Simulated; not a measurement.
**AlBrH₄Si: one molecule under many settings**

Aim: run AlBrH₄Si under a spread of inputs, and see what each costs and gives.

Computed with an electronic-structure code, Gaussian basis. Level: the settings change from run to run.

## 1. The relaxed structure

The structure was relaxed beforehand with PBE0-D4 in a triple-zeta def2 set.

SMILES `[SiH3][AlH][Br]`, 7 atoms, charge 0, spin multiplicity 1.

Atoms are counted from 1 here; the program's logs count them from 0.

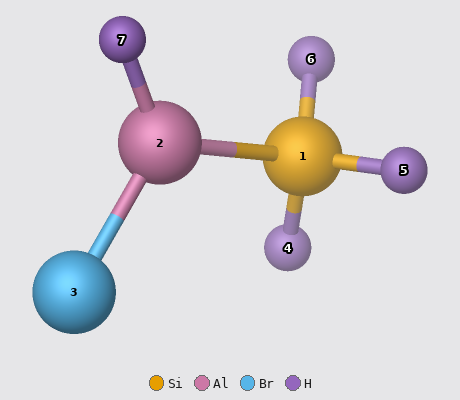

The geometry (silicon amber, aluminium pink, bromine blue, hydrogen purple); atoms are numbered from 1 in the order of the file.

## 2. BLYP/pcseg-2

Options: atoms shaken by 0.08 Å, density fitting with def2-universal-jkfit, high accuracy, the search for lower states set to full.

Input file in.yaml:

```yaml
crystal:
  periodic: [false, false, false]
  atoms:
    - {symbol: Si, position_ang: [-0.853993, 0.622158, -0.293001]}
    - {symbol: Al, position_ang: [1.126618, -0.598335, 0.572144]}
    - {symbol: Br, position_ang: [1.650307, -2.671598, -0.033798]}
    - {symbol: H, position_ang: [-1.906279, -0.660083, -0.556092]}
    - {symbol: H, position_ang: [-0.462161, 1.245117, -1.770407]}
    - {symbol: H, position_ang: [-1.473899, 1.423247, 0.663835]}
    - {symbol: H, position_ang: [2.107772, 0.216760, 1.550499]}
basis:
  gaussian: {orbitals: pcseg-2, fitting: {mean_field: def2-universal-jkfit}}
hamiltonian: {xc: {name: BLYP}}
accuracy: high
scf: {lower_state_search: full}
output: {forces: true}
```

Command:

```sh
$ dft run in.yaml --threads 2 --pin off --events-out ev --progress --plain --max-ram 4352MiB
```

Output:

```text
Functional definition: BLYP
  name "BLYP"
  cite "Becke, Phys. Rev. A 38, 3098 (1988) doi:10.1103/PhysRevA.38.3098"
  cite "Lee, Yang & Parr, Phys. Rev. B 37, 785 (1988) doi:10.1103/PhysRevB.37.785"
  parameter beta = 0.0042
  parameter a = 0.04918
  parameter b = 0.132
  parameter c = 0.2533
  parameter d = 0.349
  exchange = b88_x(beta = beta)
  correlation = lyp_c(a = a, b = b, c = c, d = d)
594 factors; integrals over basis functions are off by at most 1.4e0 eV
mean field evaluation 1: about -84587.6946 eV, gradient 2.2e1 eV
mean field evaluation 2: about -84587.6948 eV, gradient 2.2e1 eV
mean field evaluation 4: about -84589.5499 eV, gradient 4.6e0 eV
mean field evaluation 8: about -84589.6150 eV, gradient 4.9e-2 eV
mean field evaluation 16: about -84589.6150 eV, gradient 4.8e-6 eV
mean field -84589.61496649 eV, -3108.6110131181 hartree, gradient 4.8e-8 eV, S^2 0.000000; 0 other end points of the search recorded, 0 dependent functions left out
the calculation of the forces begins
reference -84589.61502408 eV, -3108.6110152344 hartree; 33, 33 occupied and 134, 134 virtual orbitals, 594 factors
Total energy: -84589.61502408 eV, -3108.6110152344 hartree
Atom 0 at    -0.853993     0.622158    -0.293001 Å, force     0.302129    -3.066565    -3.109081 eV/Å
Atom 1 at     1.126618    -0.598335     0.572144 Å, force    -0.062730     1.417531     0.391433 eV/Å
Atom 2 at     1.650307    -2.671598    -0.033798 Å, force     0.166931    -0.766669    -0.217862 eV/Å
Atom 3 at    -1.906279    -0.660083    -0.556092 Å, force     1.085414     1.675602     0.149508 eV/Å
Atom 4 at    -0.462161     1.245117    -1.770407 Å, force    -0.652374    -0.431677     1.764928 eV/Å
Atom 5 at    -1.473899     1.423247     0.663835 Å, force    -0.822649     1.493563     1.099710 eV/Å
Atom 6 at     2.107772     0.216760     1.550499 Å, force    -0.016719    -0.321785    -0.078637 eV/Å
Dipole moment:    -0.043547     0.213440     0.083080 e Å
```

It took 4.3 s on 2 threads of AMD EPYC 7B13, shared host.

Largest force 4.377 eV/Å, dipole 1.12 D.

## 3. r2SCAN0/STO-3G

Set apart from the defaults: D3(BJ) dispersion, high accuracy, the search for lower states set to full.

Input file in.yaml:

```yaml
crystal:
  periodic: [false, false, false]
  atoms:
    - {symbol: Si, position_ang: [-0.907094, 0.501794, -0.366851]}
    - {symbol: Al, position_ang: [1.146736, -0.444681, 0.565246]}
    - {symbol: Br, position_ang: [1.679818, -2.560728, -0.038194]}
    - {symbol: H, position_ang: [-1.888733, -0.560033, -0.715711]}
    - {symbol: H, position_ang: [-0.582950, 1.261076, -1.608655]}
    - {symbol: H, position_ang: [-1.549266, 1.450930, 0.585248]}
    - {symbol: H, position_ang: [2.162690, 0.283541, 1.533217]}
basis:
  gaussian: {orbitals: STO-3G}
hamiltonian: {xc: {name: r2SCAN0}, dispersion: d3bj}
accuracy: high
scf: {lower_state_search: full}
output: {forces: true}
```

The command is unchanged.

Output:

```text
Warning: the engine holds no damping parameters fitted to this dispersion correction and functional, so the run takes those fitted to r2scan0 beside the three-body term, which d3bj leaves out (hamiltonian.dispersion, under Limitations)
Functional definition: r2SCAN0
  name "r2SCAN0"
  cite "Bursch, Neugebauer, Ehlert & Grimme, J. Chem. Phys. 156, 134105 (2022) doi:10.1063/5.0086040"
  cite "Furness, Kaplan, Ning, Perdew & Sun, J. Phys. Chem. Lett. 11, 8208 (2020) doi:10.1021/acs.jpclett.0c02405"
  cite "Furness, Kaplan, Ning, Perdew & Sun, J. Phys. Chem. Lett. 11, 9248 (2020) doi:10.1021/acs.jpclett.0c03077"
  parent r2scan
  parameter a = 0.25
  parameter k0 = 0.174
  parameter k1 = 0.065
  parameter a1 = 4.9479
  exchange = (1 - a)*r2scan_x(k0 = k0, k1 = k1, a1 = a1) + a*exact_x
  correlation = r2scan_c
647 factors; integrals over basis functions are off by at most 2.0e-8 eV
mean field evaluation 1: about -83652.1728 eV, gradient 2.1e1 eV
mean field evaluation 2: about -83652.1219 eV, gradient 2.1e1 eV
mean field evaluation 4: about -83653.9789 eV, gradient 8.8e-1 eV
mean field evaluation 8: about -83653.9813 eV, gradient 5.7e-3 eV
mean field evaluation 16: about -83653.9813 eV, gradient 7.9e-8 eV
mean field -83653.98126309 eV, -3074.2271087136 hartree, gradient 7.9e-8 eV, S^2 0.000000; 0 other end points of the search recorded, 0 dependent functions left out
the calculation of the forces begins
reference -83653.98126348 eV, -3074.2271087278 hartree; 33, 33 occupied and 7, 7 virtual orbitals, 647 factors
Total energy: -83654.03338061 eV, -3074.2290239972 hartree
Atom 0 at    -0.907094     0.501794    -0.366851 Å, force     1.064757    -0.345642     0.393497 eV/Å
Atom 1 at     1.146736    -0.444681     0.565246 Å, force    -0.408197     0.374746    -0.134841 eV/Å
Atom 2 at     1.679818    -2.560728    -0.038194 Å, force    -0.275582     1.251173     0.388757 eV/Å
Atom 3 at    -1.888733    -0.560033    -0.715711 Å, force     0.702873     0.943329     0.254925 eV/Å
Atom 4 at    -0.582950     1.261076    -1.608655 Å, force    -0.398551    -0.610244     1.009804 eV/Å
Atom 5 at    -1.549266     1.450930     0.585248 Å, force     0.436159    -0.784025    -0.842447 eV/Å
Atom 6 at     2.162690     0.283541     1.533217 Å, force    -1.121461    -0.829336    -1.069694 eV/Å
Dipole moment:    -0.063918     0.417512     0.163561 e Å
```

It took 3.5 s on 2 threads of AMD EPYC 7B13, shared host.

Largest force 1.758 eV/Å, dipole 2.18 D.

## 4. SPW92/cc-pVTZ-DK

Set apart from the defaults: the search for lower states set to light.

Changes to in.yaml since step 3:

```diff
@@ -11,6 +11,5 @@
 basis:
-  gaussian: {orbitals: STO-3G}
-hamiltonian: {xc: {name: r2SCAN0}, dispersion: d3bj}
-accuracy: high
-scf: {lower_state_search: full}
+  gaussian: {orbitals: cc-pVTZ-DK}
+hamiltonian: {xc: {name: SPW92}}
+scf: {lower_state_search: light}
 output: {forces: true}
```

The command is unchanged.

Output:

```text
Functional definition: SPW92
  name "SPW92"
  cite "Dirac, Proc. Camb. Phil. Soc. 26, 376 (1930) doi:10.1017/S0305004100016108"
  cite "Slater, Phys. Rev. 81, 385 (1951) doi:10.1103/PhysRev.81.385"
  cite "Perdew & Wang, Phys. Rev. B 45, 13244 (1992) doi:10.1103/PhysRevB.45.13244"
  exchange = slater_x
  correlation = pw_c
1156 factors; their error is unknown
mean field evaluation 1: about -85325.3614 eV, gradient 2.2e1 eV
mean field evaluation 2: about -85326.0238 eV, gradient 1.8e1 eV
mean field evaluation 4: about -85327.1130 eV, gradient 1.3e0 eV
mean field evaluation 8: about -85327.1190 eV, gradient 1.3e-2 eV
mean field evaluation 16: about -85327.0859 eV, gradient 2.4e-5 eV
mean field -85327.08585874 eV, -3135.7125685327 hartree, gradient 2.4e-5 eV, S^2 0.000000; 0 other end points of the search recorded, 0 dependent functions left out
the calculation of the forces begins
reference -85327.08590057 eV, -3135.7125700700 hartree; 33, 33 occupied and 134, 134 virtual orbitals, 1156 factors
Total energy: -85327.08590057 eV, -3135.7125700700 hartree
Relativity: scalar
Atom 0 at    -0.907094     0.501794    -0.366851 Å, force     0.280507    -0.163318     0.135613 eV/Å
Atom 1 at     1.146736    -0.444681     0.565246 Å, force    -0.209076    -0.098416    -0.184052 eV/Å
Atom 2 at     1.679818    -2.560728    -0.038194 Å, force    -0.033644     0.136846     0.039486 eV/Å
Atom 3 at    -1.888733    -0.560033    -0.715711 Å, force    -0.118776    -0.125675    -0.047893 eV/Å
Atom 4 at    -0.582950     1.261076    -1.608655 Å, force     0.038452     0.090647    -0.145688 eV/Å
Atom 5 at    -1.549266     1.450930     0.585248 Å, force    -0.069715     0.115834     0.110724 eV/Å
Atom 6 at     2.162690     0.283541     1.533217 Å, force     0.112251     0.044082     0.091810 eV/Å
Dipole moment:    -0.082491     0.227956     0.058408 e Å
```

Run time: 1.8 s. Hardware: 2 threads of AMD EPYC 7B13, shared host.

Largest force 0.352 eV/Å, dipole 1.20 D.

## 5. r2SCAN0/def2-TZVPP

This run has charge +1, multiplicity 2.

Changes to in.yaml since step 4:

```diff
@@ -11,5 +11,6 @@
 basis:
-  gaussian: {orbitals: cc-pVTZ-DK}
-hamiltonian: {xc: {name: SPW92}}
-scf: {lower_state_search: light}
+  gaussian: {orbitals: def2-TZVPP}
+total_charge: 1
+magnetization: {spin_polarized: true, initial_magnetization: 1}
+hamiltonian: {xc: {name: r2SCAN0}}
 output: {forces: true}
```

The command is unchanged.

Output:

```text
Functional definition: r2SCAN0
  name "r2SCAN0"
  cite "Bursch, Neugebauer, Ehlert & Grimme, J. Chem. Phys. 156, 134105 (2022) doi:10.1063/5.0086040"
  cite "Furness, Kaplan, Ning, Perdew & Sun, J. Phys. Chem. Lett. 11, 8208 (2020) doi:10.1021/acs.jpclett.0c02405"
  cite "Furness, Kaplan, Ning, Perdew & Sun, J. Phys. Chem. Lett. 11, 9248 (2020) doi:10.1021/acs.jpclett.0c03077"
  parent r2scan
  parameter a = 0.25
  parameter k0 = 0.174
  parameter k1 = 0.065
  parameter a1 = 4.9479
  exchange = (1 - a)*r2scan_x(k0 = k0, k1 = k1, a1 = a1) + a*exact_x
  correlation = r2scan_c
1240 factors; their error is unknown
mean field evaluation 1: about -84574.1370 eV, gradient 1.6e1 eV
mean field evaluation 2: about -84571.9448 eV, gradient 2.5e1 eV
mean field evaluation 4: about -84575.6271 eV, gradient 1.2e0 eV
mean field evaluation 8: about -84575.6369 eV, gradient 8.0e-2 eV
mean field evaluation 16: about -84576.0948 eV, gradient 2.6e-3 eV
mean field -84576.09483371 eV, -3108.1141574027 hartree, gradient 4.9e-5 eV, S^2 0.765010; 2 other end points of the search recorded, 0 dependent functions left out
the calculation of the forces begins
reference -84576.09484708 eV, -3108.1141578941 hartree; 33, 32 occupied and 155, 156 virtual orbitals, 1240 factors
Total energy: -84576.09484708 eV, -3108.1141578941 hartree
Atom 0 at    -0.907094     0.501794    -0.366851 Å, force    -2.461946     1.076404    -1.152111 eV/Å
Atom 1 at     1.146736    -0.444681     0.565246 Å, force     1.478677    -1.407964     0.300795 eV/Å
Atom 2 at     1.679818    -2.560728    -0.038194 Å, force    -0.430184     0.812349     0.085718 eV/Å
Atom 3 at    -1.888733    -0.560033    -0.715711 Å, force     0.501337    -0.222589     0.248512 eV/Å
Atom 4 at    -0.582950     1.261076    -1.608655 Å, force     0.570120    -0.266005     0.237156 eV/Å
Atom 5 at    -1.549266     1.450930     0.585248 Å, force     0.536274    -0.270443     0.279184 eV/Å
Atom 6 at     2.162690     0.283541     1.533217 Å, force    -0.194278     0.278248     0.000747 eV/Å
Dipole moment:    -0.464569     1.027066     0.163738 e Å
```

It took 15 s on 2 threads of AMD EPYC 7B13, shared host; peak memory 0.69 GiB.

Largest force 2.924 eV/Å, ⟨S²⟩ 0.765.

## 6. revPBE/def2-SVP

Set apart from the defaults: D3(BJ) with three-body dispersion.

Changes to in.yaml since step 5:

```diff
@@ -11,6 +11,4 @@
 basis:
-  gaussian: {orbitals: def2-TZVPP}
-total_charge: 1
-magnetization: {spin_polarized: true, initial_magnetization: 1}
-hamiltonian: {xc: {name: r2SCAN0}}
+  gaussian: {orbitals: def2-SVP}
+hamiltonian: {xc: {name: revPBE}, dispersion: d3bjatm}
 output: {forces: true}
```

The command is unchanged.

Output:

```text
Functional definition: revPBE
  name "revPBE"
  cite "Zhang & Yang, Phys. Rev. Lett. 80, 890 (1998) doi:10.1103/PhysRevLett.80.890"
  cite "Perdew, Burke & Ernzerhof, Phys. Rev. Lett. 77, 3865 (1996) doi:10.1103/PhysRevLett.77.3865"
  parameter kappa = 1.245
  parameter beta = 0.06672455060314922
  exchange = pbe_x(kappa = kappa, mu = beta*pi^2/3)
  correlation = pbe_c(beta = beta)
966 factors; their error is unknown
mean field evaluation 1: about -84564.0219 eV, gradient 1.7e1 eV
mean field evaluation 2: about -84564.5460 eV, gradient 1.3e1 eV
mean field evaluation 4: about -84565.2616 eV, gradient 1.0e0 eV
mean field evaluation 8: about -84565.1660 eV, gradient 1.1e-1 eV
mean field evaluation 16: about -84565.1660 eV, gradient 1.3e-5 eV
mean field -84565.16602139 eV, -3107.7125309578 hartree, gradient 1.3e-5 eV, S^2 0.000000; 0 other end points of the search recorded, 0 dependent functions left out
the calculation of the forces begins
reference -84565.16606861 eV, -3107.7125326932 hartree; 33, 33 occupied and 55, 55 virtual orbitals, 966 factors
Total energy: -84565.49018945 eV, -3107.7244439143 hartree
Atom 0 at    -0.907094     0.501794    -0.366851 Å, force     0.196228    -0.092001     0.114422 eV/Å
Atom 1 at     1.146736    -0.444681     0.565246 Å, force    -0.122858     0.149251    -0.004115 eV/Å
Atom 2 at     1.679818    -2.560728    -0.038194 Å, force     0.083005    -0.316307    -0.091121 eV/Å
Atom 3 at    -1.888733    -0.560033    -0.715711 Å, force    -0.221310    -0.244239    -0.082714 eV/Å
Atom 4 at    -0.582950     1.261076    -1.608655 Å, force     0.069180     0.173358    -0.287802 eV/Å
Atom 5 at    -1.549266     1.450930     0.585248 Å, force    -0.147879     0.220686     0.211763 eV/Å
Atom 6 at     2.162690     0.283541     1.533217 Å, force     0.143634     0.109253     0.139566 eV/Å
Dipole moment:    -0.061166     0.186475     0.050921 e Å
```

It took 1.2 s on 2 threads of AMD EPYC 7B13, shared host.

Largest force 0.343 eV/Å, dipole 0.97 D.

(Part 1 of 2 ends here.)
